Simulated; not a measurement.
# TlS: energies, forces and stress near the listed structure

Aim: see how energy, forces, stress and gap of TlS answer to moves of single atoms, further strains and shifts, distortions that keep the symmetry, other functionals. Nothing is relaxed unless a step says so.

Program: an electronic-structure code. Level of theory: DFT PBEsol, scalar-relativistic, plane waves, PAW. These are calculated values, not measurements.

### 1 The system as given

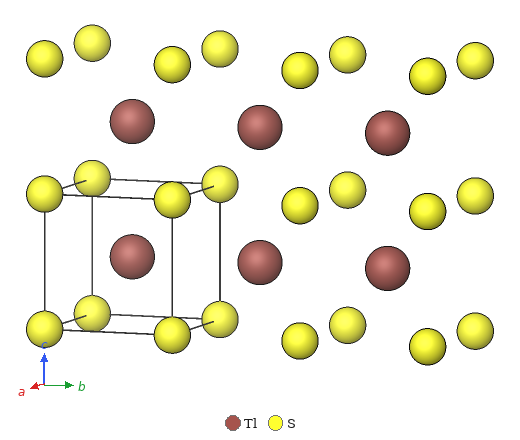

Start, viewed slightly off an axis; thallium brown, sulfur yellow. 1×3×2 cells are drawn. Atoms on the faces are drawn again on the opposite ones.

As a file:

```cif
data_structure
_symmetry_space_group_name_H-M 'P 1'
_symmetry_Int_Tables_number 1
_cell_length_a 3.5956
_cell_length_b 3.5956
_cell_length_c 3.5956
_cell_angle_alpha 90.000
_cell_angle_beta 90.000
_cell_angle_gamma 90.000
_cell_volume 46.49
loop_
_atom_site_label
_atom_site_type_symbol
_atom_site_fract_x
_atom_site_fract_y
_atom_site_fract_z
_atom_site_occupancy
Tl1 Tl 0.50000 0.50000 0.50000 1
S1 S 0.00000 0.00000 0.00000 1
```

The structure comes from the Materials Project (structure only).

### 2 A change within a subgroup

What differs from the listed cell: strain xx, yy, zz, yz, xz, xy = -2.0, +4.0, +4.0, +0.0, +0.0, +0.0 %.

input.yaml reads:

```yaml
crystal:
  lattice:
    - [3.5251965104, 0.0, 0.0]
    - [0.0, 3.7409346104, 0.0]
    - [0.0, 0.0, 3.7409346104]
  atoms:
    - { symbol: Tl, position: [0.5, 0.5, 0.5] }
    - { symbol: S, position: [0.0, 0.0, 0.0] }
basis:
  ecutwfc: 420
kpoints:
  mp_grid: { grid: [10, 10, 10] }
hamiltonian:
  xc: pbesol
scf:
  occupations: { method: gaussian, width: 0.1 }
output:
  forces: true
  stress: true
  eigenvalues: true
  populations: true
```

Command:

```
$ dft run input.yaml --threads 1 --pin off --max-ram 1331MiB --backend cpu --events-out ev --progress --plain --runs-dir out
```

What it wrote (excerpt; [...] marks lines left out):

```text
Warning: RAYON_NUM_THREADS=1 ignored (pool sized by the plan → 1); use --threads N
[...]
Pseudopotentials: kind: paw
Pseudopotential: Tl, paw, valence charge 13, recommended cutoff 420 eV (normal), Tl.paw
Pseudopotential: S, paw, valence charge 6, recommended cutoff 420 eV (normal), S.paw
Functional definition: PBEsol
[...]
Crystal: 2 atoms, lattice volume = 49.334 Å³
Basis set: ecut = 420 eV, 971 PW (Γ), exchange–correlation on 48×54×54 points (8 copies of the dense FFT grid, shifted against one another)
Bands: 14, of which v1, the nominal top of the filled ones, is band 10 counted from 1 (9 counted from 0)
Symmetry: 16 space group operations
Space group: P4/mmm (ITA 123), of the structure as read, at distance tolerance 3.7e-5 Å
k-points: 126 of 1000
[...]
SCF iter   1: F=—  HF=-12180.484967 eV  |F-HF|=—  |Δ(HF+E_count)|=         —  Δρ=3.92e-3  dr2=1.14e-2  ethr=1.77e-3  ⟨swp⟩=5.4  Hψ=9877  notcnv=0
[...]
SCF iter   6: F=-12180.480479 eV  HF=-12180.480479 eV  |F-HF|=2.35e-8  |Δ(HF+E_count)|=   1.26e-7  Δρ=8.69e-6  dr2=4.73e-8  ethr=5.26e-10  ⟨swp⟩=5.5  Hψ=8100  notcnv=0
[...]
SCF converged after 6 iterations
Free energy (F): -12180.480479 eV
[...]
E sigma→0 (E₀):  -12180.476845 eV
Entropy (-TS):   -0.007268 eV (-3.634 meV/atom)
Fermi energy:    7.256025 eV
[...]
--- Forces (eV/Å), atoms counted from 1 ---
  atom   1  Tl    -0.00000000     0.00000000     0.00000000
  atom   2  S      0.00000000     0.00000000     0.00000000
[...]
--- Stress (GPa, compression-positive) ---
       -4.169063       0.000000       0.000000
        0.000000      -5.621361       0.000000
        0.000000       0.000000      -5.621361
  P = ⅓ Tr σ = -5.1373 GPa (-51.373 kbar)
--- Band table (eV; the first three rows and the last of 126) ---
  k-point 0: bands = ["-5.0941", "-3.3373", "-3.2364", "-2.9343", "-2.9153", "-2.9153", "2.9734", "6.0790", "6.0790", "6.7049", "13.7291", "14.2273", "15.6955", "15.6955"]
[...]
--- Löwdin populations: 2 sites ---
  site symbol       q [e]
     0     Tl     12.7989
     1      S      6.1543
  spilling = 0.002462 (of n_electrons = 19.000000)
```

It took 11 s on 1 thread of an x86-64 CPU, shared host; peak memory 0.37 GiB.

By site:

```csv
atom,Löwdin electrons
Tl1,12.80
S2,6.15
```

### 3 Changed: ecutwfc 700 eV, chi_scale 0.1

Edit input.yaml of step 2 so:

```diff
@@ -9,3 +9,3 @@
 basis:
-  ecutwfc: 420
+  ecutwfc: "700 eV"
 kpoints:
@@ -16,6 +16,6 @@
   occupations: { method: gaussian, width: 0.1 }
+  initial_density: { chi_scale: 0.1 }
 output:
   forces: true
+  eigenvalues: true
   stress: true
-  eigenvalues: true
-  populations: true
```

Command:

```
$ dft run input.yaml --threads 1 --pin off --max-ram 1331MiB --backend cpu --events-out ev --progress --plain --runs-dir out
```

What it wrote (excerpt; [...] marks lines left out):

```text
Warning: RAYON_NUM_THREADS=1 ignored (pool sized by the plan → 1); use --threads N
[...]
[... 4 set-up lines as earlier in the session ...]
[...]
Crystal: 2 atoms, lattice volume = 49.334 Å³
Basis set: ecut = 700 eV, 2043 PW (Γ), exchange–correlation on 64×72×72 points (8 copies of the dense FFT grid, shifted against one another)
Bands: 14, of which v1, the nominal top of the filled ones, is band 10 counted from 1 (9 counted from 0)
[... 2 set-up lines as earlier in the session ...]
k-points: 126 of 1000
[...]
SCF iter   1: F=—  HF=-12180.551606 eV  |F-HF|=—  |Δ(HF+E_count)|=         —  Δρ=2.01e-2  dr2=2.46e-1  ethr=3.10e-3  ⟨swp⟩=5.4  Hψ=9756  notcnv=0
[...]
SCF iter   7: F=-12180.482045 eV  HF=-12180.482045 eV  |F-HF|=6.89e-10  |Δ(HF+E_count)|=   3.95e-8  Δρ=1.74e-6  dr2=1.37e-9  ethr=5.26e-10  ⟨swp⟩=4.0  Hψ=5817  notcnv=0
[...]
SCF converged after 7 iterations
Free energy (F): -12180.482045 eV
[...]
E sigma→0 (E₀):  -12180.478411 eV
Entropy (-TS):   -0.007268 eV (-3.634 meV/atom)
Fermi energy:    7.255853 eV
[...]
--- Forces (eV/Å), atoms counted from 1 ---
  atom   1  Tl    -0.00000000     0.00000000     0.00000000
  atom   2  S      0.00000000     0.00000000     0.00000000
[...]
--- Stress (GPa, compression-positive) ---
       -4.169595       0.000000       0.000000
        0.000000      -5.622774       0.000000
        0.000000       0.000000      -5.622774
  P = ⅓ Tr σ = -5.1384 GPa (-51.384 kbar)
--- Band table (eV; the first three rows and the last of 126) ---
  k-point 0: bands = ["-5.0943", "-3.3388", "-3.2379", "-2.9359", "-2.9169", "-2.9169", "2.9733", "6.0789", "6.0789", "6.7048", "13.7283", "14.2266", "15.6950", "15.6950"]
[...]
```

Wall time 19 s (1 thread of an x86-64 CPU, shared host); peak memory 0.46 GiB.

```csv
run,ending,energy change,pressure (GPa),gap (eV),force (eV/Å),cycles,time
step 2,converged,0,-5.1,0.00,0.00,6,11 s
variant,converged,-0.8 meV/atom,-5.1,0.00,0.00,7,19 s
```

Changing the cutoff and start moves the energy by -0.8 meV/atom. More plane waves (700 against 420 eV) lower the energy, so the reference carries about that much basis error. Cost: 7 SCF cycles against 6, 19 s against 11 s.

### 4 One atom moved

What differs from the listed cell: atom 1 (Tl) moved by 0.15 Å.

input.yaml reads:

```yaml
crystal:
  lattice:
    - [3.595635, 0.0, 0.0]
    - [0.0, 3.595635, 0.0]
    - [0.0, 0.0, 3.595635]
  atoms:
    - { symbol: Tl, position: [0.5, 0.5, 0.5417172488] }
    - { symbol: S, position: [0.0, 0.0, 0.0] }
basis:
  ecutwfc: 420
kpoints:
  mp_grid: { grid: [10, 10, 10] }
hamiltonian:
  xc: pbesol
scf:
  occupations: { method: gaussian, width: 0.1 }
output:
  forces: true
  stress: true
  eigenvalues: true
```

Command:

```
$ dft run input.yaml --threads 1 --pin off --max-ram 1331MiB --backend cpu --events-out ev --progress --plain --runs-dir out
```

What it wrote (excerpt; [...] marks lines left out):

```text
Warning: RAYON_NUM_THREADS=1 ignored (pool sized by the plan → 1); use --threads N
[...]
[... 4 set-up lines as earlier in the session ...]
[...]
Crystal: 2 atoms, lattice volume = 46.486 Å³
Basis set: ecut = 420 eV, 925 PW (Γ), exchange–correlation on 50×50×50 points (8 copies of the dense FFT grid, shifted against one another)
Bands: 14, of which v1, the nominal top of the filled ones, is band 10 counted from 1 (9 counted from 0)
Symmetry: 8 space group operations
Space group: P4mm (ITA 99), of the structure as read, at distance tolerance 3.6e-5 Å
k-points: 126 of 1000 (time reversal used)
[...]
SCF iter   1: F=—  HF=-12180.572338 eV  |F-HF|=—  |Δ(HF+E_count)|=         —  Δρ=3.42e-3  dr2=7.01e-3  ethr=1.77e-3  ⟨swp⟩=5.4  Hψ=10015  notcnv=0
[...]
SCF iter   6: F=-12180.568786 eV  HF=-12180.568786 eV  |F-HF|=2.44e-8  |Δ(HF+E_count)|=   1.24e-7  Δρ=1.04e-5  dr2=6.90e-8  ethr=5.26e-10  ⟨swp⟩=5.5  Hψ=8179  notcnv=0
[...]
SCF converged after 6 iterations
Free energy (F): -12180.568786 eV
[...]
E sigma→0 (E₀):  -12180.563907 eV
Entropy (-TS):   -0.009758 eV (-4.879 meV/atom)
Fermi energy:    8.103853 eV
[...]
--- Forces (eV/Å), atoms counted from 1 ---
  atom   1  Tl    -0.00000000     0.00000000     0.03774526
  atom   2  S      0.00000000     0.00000000    -0.03766238
[...]
--- Stress (GPa, compression-positive) ---
       -3.229607       0.000000      -0.000000
        0.000000      -3.229607       0.000000
       -0.000000       0.000000      -3.201207
  P = ⅓ Tr σ = -3.2201 GPa (-32.201 kbar)
--- Band table (eV; the first three rows and the last of 126) ---
  k-point 0: bands = ["-4.6126", "-2.5906", "-2.5859", "-2.1720", "-2.1720", "-2.1690", "3.9614", "6.9967", "6.9967", "7.0548", "14.5297", "14.7374", "17.2253", "17.2253"]
[...]
```

It took 12 s on 1 thread of an x86-64 CPU, shared host; peak memory 0.4 GiB.

### 5 Variant: occupations.method fermi_dirac, occupations.width 0.15, accuracy low

Edit input.yaml of step 4 so:

```diff
@@ -15,6 +15,7 @@
 scf:
-  occupations: { method: gaussian, width: 0.1 }
+  occupations: { method: fermi_dirac, width: 0.15 }
 output:
   forces: true
+  eigenvalues: true
   stress: true
-  eigenvalues: true
+accuracy: low
```

Command:

```
$ dft run input.yaml --threads 1 --pin off --max-ram 1331MiB --backend cpu --events-out ev --progress --plain --runs-dir out
```

What it wrote (excerpt; [...] marks lines left out):

```text
Warning: RAYON_NUM_THREADS=1 ignored (pool sized by the plan → 1); use --threads N
[...]
[... 4 set-up lines as earlier in the session ...]
[...]
Crystal: 2 atoms, lattice volume = 46.486 Å³
Basis set: ecut = 420 eV, 925 PW (Γ), exchange–correlation on 50×50×50 points (8 copies of the dense FFT grid, shifted against one another)
Bands: 14, of which v1, the nominal top of the filled ones, is band 10 counted from 1 (9 counted from 0)
[... 2 set-up lines as earlier in the session ...]
k-points: 126 of 1000 (time reversal used)
[...]
SCF iter   1: F=—  HF=-12180.622780 eV  |F-HF|=—  |Δ(HF+E_count)|=         —  Δρ=4.07e-3  dr2=1.21e-2  ethr=1.77e-3  ⟨swp⟩=5.3  Hψ=9883  notcnv=0
[...]
SCF iter   6: F=-12180.617954 eV  HF=-12180.617954 eV  |F-HF|=8.86e-9  |Δ(HF+E_count)|=   9.10e-8  Δρ=9.79e-6  dr2=5.01e-8  ethr=5.26e-10  ⟨swp⟩=5.4  Hψ=8223  notcnv=0
[...]
SCF converged after 6 iterations
Free energy (F): -12180.617954 eV
[...]
E sigma→0 (E₀):  -12180.569432 eV
Entropy (-TS):   -0.097043 eV (-48.522 meV/atom)
Fermi energy:    8.133274 eV
[...]
--- Forces (eV/Å), atoms counted from 1 ---
  atom   1  Tl    -0.00000000     0.00000000     0.00740636
  atom   2  S      0.00000000     0.00000000    -0.00738151
[...]
--- Stress (GPa, compression-positive) ---
       -2.749031       0.000000      -0.000000
        0.000000      -2.749031       0.000000
       -0.000000       0.000000      -2.742141
  P = ⅓ Tr σ = -2.7467 GPa (-27.467 kbar)
--- Band table (eV; the first three rows and the last of 126) ---
  k-point 0: bands = ["-4.6353", "-2.5536", "-2.5490", "-2.1346", "-2.1346", "-2.1318", "3.9681", "6.9732", "6.9732", "7.0326", "14.5246", "14.7306", "17.2306", "17.2306"]
[...]
```

Wall time 12 s (1 thread of an x86-64 CPU, shared host); peak memory 0.39 GiB.

```csv
run,ending,energy change,pressure (GPa),gap (eV),force (eV/Å),cycles,time
step 4,converged,0,-3.2,0.00,0.04,6,12 s
variant,converged,-2.8 meV/atom (σ→0),-2.7,0.00,0.01,6,12 s
```

Changing the smearing moves the energy by -2.8 meV/atom (σ→0 values), and the pressure goes from -3.2 to -2.7 GPa and the largest force goes from 0.04 to 0.01 eV/Å.

(Continued in part 2 of 2.)
